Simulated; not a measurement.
# Run report: C2H2NSi (charge +1), geometry relaxation

System: C2H2NSi, charge +1.
Method: RKS PBE-D4/def2-SVP.

Figures and captions count atoms from 1; the log counts them from 0 in places.

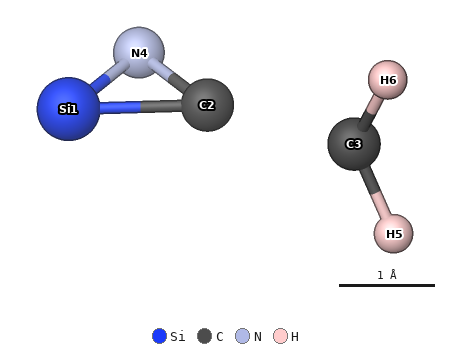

Fig. 1: The input geometry (ball-and-stick view, seen at a tilt; atoms are numbered from 1 in the order of the input). Bond lengths as drawn: C–H 1.06 Å, C–N 1.32 Å, C–Si 1.46 Å and N–Si 1.33 Å.

### Summary

| quantity | value |
| --- | --- |
| outcome | converged |
| total energy | −11450.6832 eV |
| mean-field energy | −11450.5694 eV |
| dispersion energy | −0.1139 eV |
| SCF solution under orbital rotations | stable |
| largest force (length of the vector) at the end | 0.010 eV/Å |
| hardware | 2 threads of Arm Neoverse V2, 23 GiB of memory available, shared host |
| wall time | 20 s (CPU time 36 s) |
| peak memory | 0.13 GiB |

### Input file
```yaml
crystal:
  periodic: [false, false, false]
  atoms:
    - {symbol: Si, position_ang: [1.894994, -0.825411, -0.249643]}
    - {symbol: C, position_ang: [0.481720, -0.504081, -0.065422]}
    - {symbol: C, position_ang: [-0.816963, 0.692158, 0.109423]}
    - {symbol: N, position_ang: [0.934312, -1.737866, -0.130430]}
    - {symbol: H, position_ang: [-1.248819, 1.054964, -0.788058]}
    - {symbol: H, position_ang: [-1.005376, 1.043923, 1.091442]}
basis:
  gaussian: {orbitals: def2-SVP}
total_charge: 1
hamiltonian: {xc: pbe, dispersion: d4}
relax: {f_tol: 0.03, max_steps: 250}
```

Run as:
```bash
dft run in.yaml --threads 2 --pin off --events-out ev --progress --plain --max-ram 4352MiB
```

### Log
```
Functional definition: PBE
  name "PBE"
  cite "Perdew, Burke & Ernzerhof, Phys. Rev. Lett. 77, 3865 (1996) doi:10.1103/PhysRevLett.77.3865"
  parent pbe
  parameter kappa = 0.804
  parameter beta = 0.06672455060314922
  exchange = pbe_x(kappa = kappa, mu = beta*pi^2/3)
  correlation = pbe_c(beta = beta)
800 factors; their error is unknown
mean field evaluation 1: about -11389.1100 eV, gradient 1.3e2 eV
mean field evaluation 2: about -11073.4002 eV, gradient 2.5e2 eV
mean field evaluation 4: about -11363.6289 eV, gradient 1.6e2 eV
mean field evaluation 8: about -11437.5277 eV, gradient 2.4e1 eV
mean field evaluation 16: about -11439.6605 eV, gradient 2.1e-4 eV
mean field -11439.66047686 eV, -420.3997684441 hartree, gradient 2.6e-5 eV, S^2 0.000000; 1 other end points of the search recorded, 0 dependent functions left out
the calculation of the forces begins
reference -11439.66050465 eV, -420.3997694654 hartree; 17, 17 occupied and 53, 53 virtual orbitals, 800 factors
relax step   1: F+E_penalty+E_count = -11439.77230077 eV  Δ(F+E_penalty+E_count) = +0.000e0 eV  max|allowed force component| = 4.150e1 eV/Å  Δτ_max = 0.0000 Å  (71 SCF iters, accepted)
these checks for a lower state are left out or cut short: starts, cluster_reference, orbital_swaps, neighbouring_geometries, increment
800 factors; their error is unknown
mean field evaluation 32: about -11446.6374 eV, gradient 7.4e-6 eV
mean field -11446.63739142 eV, -420.6561653251 hartree, gradient 7.4e-6 eV, S^2 0.000000; 0 other end points of the search recorded, 0 dependent functions left out
[... from here on the field's lines of each further geometry are left out, up to the last ...]
relax step   2: F+E_penalty+E_count = -11446.75277897 eV  Δ(F+E_penalty+E_count) = -6.980e0 eV  max|allowed force component| = 1.935e1 eV/Å  Δτ_max = 0.1963 Å  (37 SCF iters, accepted)
relax step   3: F+E_penalty+E_count = -11448.78805585 eV  Δ(F+E_penalty+E_count) = -2.035e0 eV  max|allowed force component| = 8.392e0 eV/Å  Δτ_max = 0.1943 Å  (35 SCF iters, accepted)
relax step   4: F+E_penalty+E_count = -11449.99659498 eV  Δ(F+E_penalty+E_count) = -1.209e0 eV  max|allowed force component| = 2.707e0 eV/Å  Δτ_max = 0.1614 Å  (36 SCF iters, accepted)
relax step   5: F+E_penalty+E_count = -11450.38522101 eV  Δ(F+E_penalty+E_count) = -3.886e-1 eV  max|allowed force component| = 1.845e0 eV/Å  Δτ_max = 0.2000 Å  (36 SCF iters, accepted)
relax step   6: F+E_penalty+E_count = -11450.48194361 eV  Δ(F+E_penalty+E_count) = -9.672e-2 eV  max|allowed force component| = 5.699e-1 eV/Å  Δτ_max = 0.0704 Å  (29 SCF iters, accepted)
relax step   7: F+E_penalty+E_count = -11450.39143272 eV  Δ(F+E_penalty+E_count) = +9.051e-2 eV  max|allowed force component| = 1.173e0 eV/Å  Δτ_max = 0.1929 Å  (36 SCF iters, rejected (line search))
relax step   8: F+E_penalty+E_count = -11450.52185599 eV  Δ(F+E_penalty+E_count) = -3.991e-2 eV  max|allowed force component| = 3.549e-1 eV/Å  Δτ_max = 0.0936 Å  (30 SCF iters, accepted)
relax step   9: F+E_penalty+E_count = -11450.53140259 eV  Δ(F+E_penalty+E_count) = -9.547e-3 eV  max|allowed force component| = 3.363e-1 eV/Å  Δτ_max = 0.0719 Å  (30 SCF iters, accepted)
relax step  10: F+E_penalty+E_count = -11450.54778101 eV  Δ(F+E_penalty+E_count) = -1.638e-2 eV  max|allowed force component| = 1.223e-1 eV/Å  Δτ_max = 0.0617 Å  (30 SCF iters, accepted)
relax step  11: F+E_penalty+E_count = -11450.55548665 eV  Δ(F+E_penalty+E_count) = -7.706e-3 eV  max|allowed force component| = 1.285e-1 eV/Å  Δτ_max = 0.0747 Å  (29 SCF iters, accepted)
relax step  12: F+E_penalty+E_count = -11450.58234181 eV  Δ(F+E_penalty+E_count) = -2.686e-2 eV  max|allowed force component| = 4.040e-1 eV/Å  Δτ_max = 0.1959 Å  (35 SCF iters, accepted)
relax step  13: F+E_penalty+E_count = -11450.61636763 eV  Δ(F+E_penalty+E_count) = -3.403e-2 eV  max|allowed force component| = 3.662e-1 eV/Å  Δτ_max = 0.0944 Å  (29 SCF iters, accepted)
relax step  14: F+E_penalty+E_count = -11450.64659823 eV  Δ(F+E_penalty+E_count) = -3.023e-2 eV  max|allowed force component| = 3.027e-1 eV/Å  Δτ_max = 0.0758 Å  (29 SCF iters, accepted)
relax step  15: F+E_penalty+E_count = -11450.66262521 eV  Δ(F+E_penalty+E_count) = -1.603e-2 eV  max|allowed force component| = 4.583e-1 eV/Å  Δτ_max = 0.1950 Å  (36 SCF iters, accepted)
relax step  16: F+E_penalty+E_count = -11450.68239251 eV  Δ(F+E_penalty+E_count) = -1.977e-2 eV  max|allowed force component| = 1.965e-1 eV/Å  Δτ_max = 0.0788 Å  (29 SCF iters, accepted)
relax step  17: F+E_penalty+E_count = -11450.68172020 eV  Δ(F+E_penalty+E_count) = +6.723e-4 eV  max|allowed force component| = 1.674e-1 eV/Å  Δτ_max = 0.0110 Å  (31 SCF iters, rejected (line search))
relax step  18: F+E_penalty+E_count = -11450.68303931 eV  Δ(F+E_penalty+E_count) = -6.468e-4 eV  max|allowed force component| = 8.160e-2 eV/Å  Δτ_max = 0.0054 Å  (32 SCF iters, accepted)
relax step  19: F+E_penalty+E_count = -11450.68304435 eV  Δ(F+E_penalty+E_count) = -5.040e-6 eV  max|allowed force component| = 4.747e-2 eV/Å  Δτ_max = 0.0072 Å  (31 SCF iters, accepted)
the calculation of the forces begins
reference -11450.56936922 eV, -420.8006628442 hartree; 17, 17 occupied and 53, 53 virtual orbitals, 800 factors
relax step  20: F+E_penalty+E_count = -11450.68319532 eV  Δ(F+E_penalty+E_count) = -1.510e-4 eV  max|allowed force component| = 8.412e-3 eV/Å  Δτ_max = 0.0029 Å  (32 SCF iters, accepted)
```

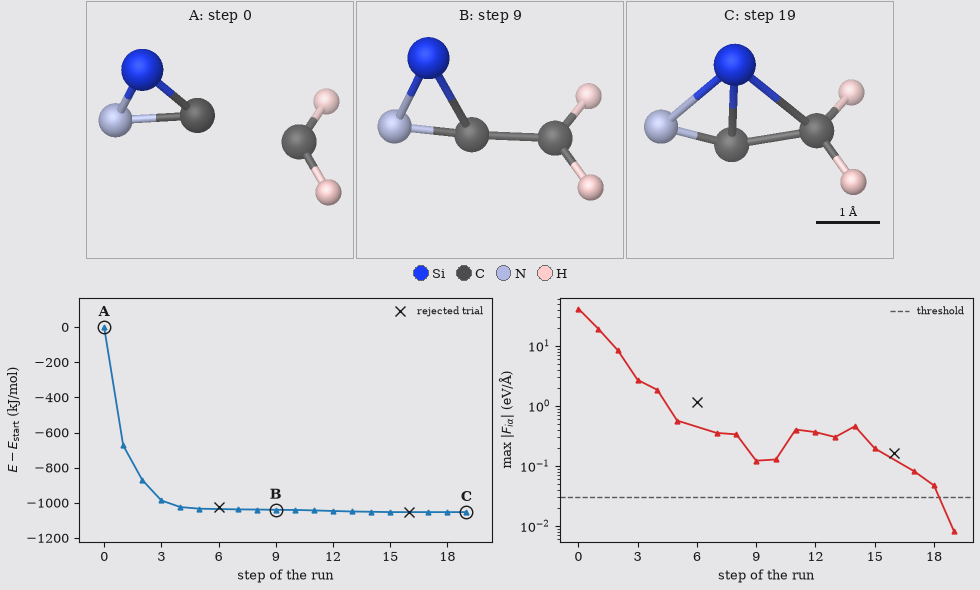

Fig. 2: Frames of the relaxation (ball-and-stick view, seen at a tilt) above the curves, on which the letters mark them (the first geometry is step 0 here and step 1 in the log).

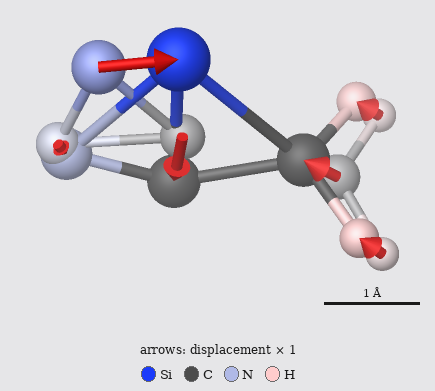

Fig. 3: Start (faint) and end (solid) with the displacements as red arrows, at true length (ball-and-stick view, seen at a tilt). The two geometries are laid on each other by the best rigid fit. The largest move after the best rigid fit is that of Si1, 0.85 Å. By element the largest moves are Si 0.85 Å, C 0.74 Å, H 0.35 Å, N 0.19 Å. Distances before and after: Si1–C3 3.128 → 2.136 Å, Si1–N4 1.330 → 1.934 Å, Si1–C2 1.461 → 2.005 Å, C2–C3 1.774 → 1.401 Å. New bonds form: Si1–C3 (3.13 → 2.14 Å). Among the angles that change: C2–Si1–N4 56.0° → 36.3°, H5–C3–H6 126.8° → 114.7°, Si1–C2–N4 57.0° → 68.7°. Over 19 geometry steps the energy falls by 1052.7 kJ/mol. The largest force component goes from 41 to 0.0084 eV/Å. The line search rejected the trial steps at points 6, 16 (counted from 0) and went back. (Atoms are counted from 1 in the order of the input.)

```
800 factors; their error is unknown
mean field -11450.56934148 eV, -420.8006618249 hartree, gradient 2.2e-5 eV, S^2 0.000000; 1 other end points of the search recorded, 0 dependent functions left out
the calculation of the forces begins
reference -11450.56936922 eV, -420.8006628442 hartree; 17, 17 occupied and 53, 53 virtual orbitals, 800 factors
Total energy: -11450.68322306 eV, -420.8048468954 hartree
Atom 0 at     1.647429    -0.104938    -0.213688 Å, force     0.003282     0.002235    -0.000367 eV/Å
Atom 1 at    -0.187538    -0.878068     0.019285 Å, force    -0.008412    -0.005385     0.001118 eV/Å
Atom 2 at    -0.380974     0.509225     0.052127 Å, force     0.000401     0.007886    -0.000065 eV/Å
Atom 3 at     0.656622    -1.762176    -0.094867 Å, force     0.003227    -0.001565    -0.000478 eV/Å
Atom 4 at    -0.867610     0.985048    -0.823912 Å, force     0.000800    -0.001594     0.000468 eV/Å
Atom 5 at    -0.628062     0.974597     1.028366 Å, force     0.000702    -0.001577    -0.000675 eV/Å
Dipole moment:     0.059770     0.633885    -0.004162 e Å
```

### Trajectory as extended XYZ (Å, eV, eV/Å), 20 frames, from step=1 to step=20
```
6
Properties=species:S:1:pos:R:3:forces:R:3 step=1 energy=-11439.77230
Si    1.8950   -0.8254   -0.2496   41.4992  17.2943  -5.2679
C     0.4817   -0.5041   -0.0654  -21.3137   6.1967   2.7889
C    -0.8170    0.6922    0.1094    4.9531  -5.9293  -0.6747
N     0.9343   -1.7379   -0.1304  -24.5091 -18.6980   3.0656
H    -1.2488    1.0550   -0.7881   -0.5186   0.5771  -1.5323
H    -1.0054    1.0439    1.0914   -0.1108   0.5591   1.6203
6
Properties=species:S:1:pos:R:3:forces:R:3 step=2 energy=-11446.75278
Si    1.9150   -0.7328   -0.2518   19.3499   5.1135  -2.4729
C     0.3784   -0.3748   -0.0513  -12.7269   2.0303   1.6579
C    -0.7723    0.5339    0.1028    4.1065  -2.5067  -0.5463
N     0.7560   -1.6592   -0.1070   -9.9318  -4.9246   1.2563
H    -1.1438    0.9839   -0.8294   -0.4150   0.1443  -0.0731
H    -0.8935    0.9727    1.1039   -0.3826   0.1431   0.1781
6
Properties=species:S:1:pos:R:3:forces:R:3 step=3 energy=-11448.78806
Si    2.0301   -0.7660   -0.2669    5.3596   0.1384  -0.6923
C     0.3168   -0.2645   -0.0426    3.2439  -8.1057  -0.4648
C    -0.5797    0.5387    0.0779   -8.3915   8.0084   1.1307
N     0.5885   -1.5726   -0.0849   -1.1624   0.0478   0.1501
H    -1.1828    0.8996   -0.8230    0.5847  -0.0494   0.7846
H    -0.9331    0.8885    1.1067    0.3657  -0.0395  -0.9082
6
Properties=species:S:1:pos:R:3:forces:R:3 step=4 energy=-11449.99660
Si    2.1838   -0.8109   -0.2869    1.5417   0.2956  -0.1977
C     0.2878   -0.3584   -0.0394   -1.6114  -2.7072   0.1937
C    -0.7262    0.5234    0.0968    0.1955   1.2564  -0.0175
N     0.6794   -1.6366   -0.0971   -0.7729   2.0610   0.1111
H    -1.2159    1.0086   -0.8059    0.4042  -0.4563   0.5774
H    -0.9692    0.9977    1.0998    0.2431  -0.4495  -0.6671
6
Properties=species:S:1:pos:R:3:forces:R:3 step=5 energy=-11450.38522
Si    2.2035   -0.7237   -0.2891    0.1022   0.1367  -0.0124
C     0.1566   -0.5086   -0.0232   -1.8449   1.3323   0.2462
C    -0.7142    0.5188    0.0952    0.6439   0.0097  -0.0830
N     0.7009   -1.6362   -0.0999    0.7387  -0.9676  -0.1011
H    -1.1705    1.0418   -0.7629    0.1370  -0.2536  -0.3579
H    -0.9364    1.0315    1.0471    0.2231  -0.2574   0.3082
6
Properties=species:S:1:pos:R:3:forces:R:3 step=6 energy=-11450.48194
Si    2.1845   -0.6766   -0.2864   -0.3082   0.0046   0.0399
C     0.0944   -0.5404   -0.0153   -0.5699   0.2611   0.0751
C    -0.6887    0.5491    0.0921    0.5127  -0.4517  -0.0689
N     0.7060   -1.6511   -0.1006    0.1883   0.2960  -0.0227
H    -1.1480    1.0267   -0.7876    0.0575  -0.0538  -0.2524
H    -0.9084    1.0161    1.0650    0.1196  -0.0563   0.2290
6
Properties=species:S:1:pos:R:3:forces:R:3 step=7 energy=-11450.39143 accepted=F
Si    2.0823   -0.5137   -0.2722   -0.6630  -0.1959   0.0846
C    -0.0314   -0.6422    0.0004    1.1589  -0.8889  -0.1552
C    -0.7636    0.4675    0.1014    0.7139   1.1727  -0.0854
N     0.7255   -1.6713   -0.1033   -0.5797   0.8934   0.0802
H    -1.0096    1.0471   -0.8318   -0.2562  -0.4932   0.4931
H    -0.7633    1.0363    1.0728   -0.3740  -0.4881  -0.4173
6
Properties=species:S:1:pos:R:3:forces:R:3 step=8 energy=-11450.52186
Si    2.1271   -0.6032   -0.2785   -0.2718  -0.0104   0.0351
C     0.0417   -0.5782   -0.0087    0.1362  -0.3549  -0.0197
C    -0.6816    0.5386    0.0912    0.1484   0.1797  -0.0181
N     0.7029   -1.6593   -0.1003   -0.0268   0.3360   0.0054
H    -1.0980    1.0183   -0.8188    0.0229  -0.0760   0.1214
H    -0.8521    1.0075    1.0825   -0.0089  -0.0745  -0.1241
6
Properties=species:S:1:pos:R:3:forces:R:3 step=9 energy=-11450.53140
Si    2.0802   -0.5568   -0.2722   -0.1355   0.0553   0.0179
C     0.0110   -0.6064   -0.0049    0.2774  -0.3313  -0.0378
C    -0.6158    0.5663    0.0828   -0.3363   0.0912   0.0440
N     0.6936   -1.6660   -0.0991   -0.0417   0.0868   0.0059
H    -1.0882    0.9987   -0.8253    0.1419   0.0480   0.1693
H    -0.8411    0.9879    1.0860    0.0943   0.0501  -0.1992
6
Properties=species:S:1:pos:R:3:forces:R:3 step=10 energy=-11450.54778
Si    2.0385   -0.5117   -0.2665    0.0412   0.1000  -0.0048
C     0.0017   -0.6404   -0.0039   -0.1223   0.0752   0.0164
C    -0.6248    0.5409    0.0838    0.0159  -0.0117  -0.0022
N     0.6992   -1.6849   -0.1000   -0.0403  -0.0760   0.0048
H    -1.0595    1.0152   -0.8172    0.0551  -0.0438   0.0111
H    -0.8152    1.0046    1.0711    0.0504  -0.0437  -0.0253
6
Properties=species:S:1:pos:R:3:forces:R:3 step=11 energy=-11450.55549
Si    1.9891   -0.4561   -0.2598    0.0468   0.1170  -0.0054
C    -0.0274   -0.6749   -0.0003   -0.0848   0.0910   0.0117
C    -0.6103    0.5324    0.0819    0.0815   0.0310  -0.0105
N     0.6978   -1.6959   -0.0999   -0.0689  -0.1285   0.0081
H    -1.0271    1.0145   -0.8242    0.0195  -0.0555   0.0511
H    -0.7822    1.0038    1.0696    0.0059  -0.0550  -0.0550
6
Properties=species:S:1:pos:R:3:forces:R:3 step=12 energy=-11450.58234
Si    1.8590   -0.3107   -0.2422   -0.2222   0.0420   0.0290
C    -0.1005   -0.7641    0.0087    0.1459   0.0556  -0.0186
C    -0.5499    0.5208    0.0741    0.4040  -0.2145  -0.0534
N     0.6898   -1.7286   -0.0990   -0.2230   0.2337   0.0302
H    -0.9521    1.0085   -0.8370   -0.0396  -0.0589   0.1053
H    -0.7064    0.9978    1.0627   -0.0650  -0.0579  -0.0925
6
Properties=species:S:1:pos:R:3:forces:R:3 step=13 energy=-11450.61637
Si    1.7903   -0.2465   -0.2329   -0.1647   0.0919   0.0218
C    -0.1276   -0.7980    0.0120    0.1202  -0.1912  -0.0167
C    -0.5021    0.5170    0.0678    0.3662  -0.0840  -0.0478
N     0.6814   -1.7396   -0.0980   -0.2321   0.2457   0.0315
H    -0.9233    1.0007   -0.8361   -0.0362  -0.0316   0.0718
H    -0.6788    0.9901    1.0545   -0.0533  -0.0309  -0.0606
6
Properties=species:S:1:pos:R:3:forces:R:3 step=14 energy=-11450.64660
Si    1.7365   -0.1936   -0.2257   -0.1624   0.0846   0.0215
C    -0.1523   -0.8265    0.0150    0.1475  -0.2997  -0.0208
C    -0.4625    0.5119    0.0627    0.3027   0.0770  -0.0386
N     0.6732   -1.7455   -0.0969   -0.1805   0.1543   0.0243
H    -0.8991    0.9940   -0.8342   -0.0492  -0.0083   0.0414
H    -0.6559    0.9834    1.0464   -0.0581  -0.0079  -0.0276
6
Properties=species:S:1:pos:R:3:forces:R:3 step=15 energy=-11450.66263
Si    1.5947   -0.0612   -0.2066    0.4498  -0.1075  -0.0588
C    -0.2054   -0.9040    0.0214    0.1264  -0.0829  -0.0168
C    -0.3436    0.5052    0.0473   -0.4582   0.0789   0.0597
N     0.6536   -1.7718   -0.0945   -0.1599   0.1547   0.0216
H    -0.8487    0.9829   -0.8205    0.0252  -0.0218   0.0302
H    -0.6107    0.9725    1.0202    0.0167  -0.0214  -0.0358
6
Properties=species:S:1:pos:R:3:forces:R:3 step=16 energy=-11450.68239
Si    1.6566   -0.1091   -0.2149   -0.1153  -0.0133   0.0148
C    -0.1863   -0.8788    0.0191   -0.0510   0.1965   0.0077
C    -0.3842    0.5093    0.0525    0.0494  -0.0482  -0.0067
N     0.6567   -1.7622   -0.0949    0.0943  -0.0871  -0.0127
H    -0.8711    0.9874   -0.8224    0.0109  -0.0239  -0.0041
H    -0.6318    0.9770    1.0278    0.0116  -0.0239   0.0010
6
Properties=species:S:1:pos:R:3:forces:R:3 step=17 energy=-11450.68172 accepted=F
Si    1.6474   -0.1150   -0.2137    0.1674   0.1155  -0.0210
C    -0.1823   -0.8714    0.0187   -0.1452  -0.0895   0.0182
C    -0.3834    0.5122    0.0525   -0.0121  -0.0208   0.0015
N     0.6593   -1.7591   -0.0952   -0.0283  -0.0355   0.0035
H    -0.8706    0.9837   -0.8257    0.0105   0.0151   0.0103
H    -0.6305    0.9733    1.0308    0.0076   0.0152  -0.0125
6
Properties=species:S:1:pos:R:3:forces:R:3 step=18 energy=-11450.68304
Si    1.6516   -0.1075   -0.2142   -0.0409  -0.0090   0.0052
C    -0.1875   -0.8761    0.0193    0.0682  -0.0816  -0.0093
C    -0.3820    0.5090    0.0523   -0.0133   0.0652   0.0021
N     0.6567   -1.7615   -0.0949   -0.0275   0.0306   0.0037
H    -0.8692    0.9851   -0.8234    0.0069  -0.0026   0.0000
H    -0.6297    0.9746    1.0283    0.0066  -0.0026  -0.0018
6
Properties=species:S:1:pos:R:3:forces:R:3 step=19 energy=-11450.68304
Si    1.6467   -0.1021   -0.2135    0.0042  -0.0232  -0.0008
C    -0.1864   -0.8780    0.0191   -0.0372  -0.0171   0.0047
C    -0.3816    0.5092    0.0522    0.0292  -0.0163  -0.0038
N     0.6549   -1.7645   -0.0947    0.0202   0.0475  -0.0023
H    -0.8667    0.9848   -0.8243   -0.0092   0.0047  -0.0072
H    -0.6270    0.9743    1.0285   -0.0073   0.0045   0.0093
6
Properties=species:S:1:pos:R:3:forces:R:3 step=20 energy=-11450.68319
Si    1.6474   -0.1049   -0.2137    0.0033   0.0022  -0.0004
C    -0.1875   -0.8781    0.0193   -0.0084  -0.0054   0.0011
C    -0.3810    0.5092    0.0521    0.0004   0.0079  -0.0001
N     0.6566   -1.7622   -0.0949    0.0032  -0.0016  -0.0005
H    -0.8676    0.9850   -0.8239    0.0008  -0.0016   0.0005
H    -0.6281    0.9746    1.0284    0.0007  -0.0016  -0.0007
```

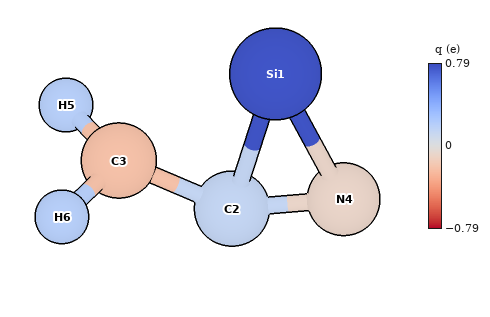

Fig. 4: Mulliken charges, as the colour of each atom (ball-and-stick view, seen at a tilt; atoms are numbered from 1 in the order of the input). By element: Si +0.76, C −0.22 to +0.14, N −0.08 and H +0.20 e.
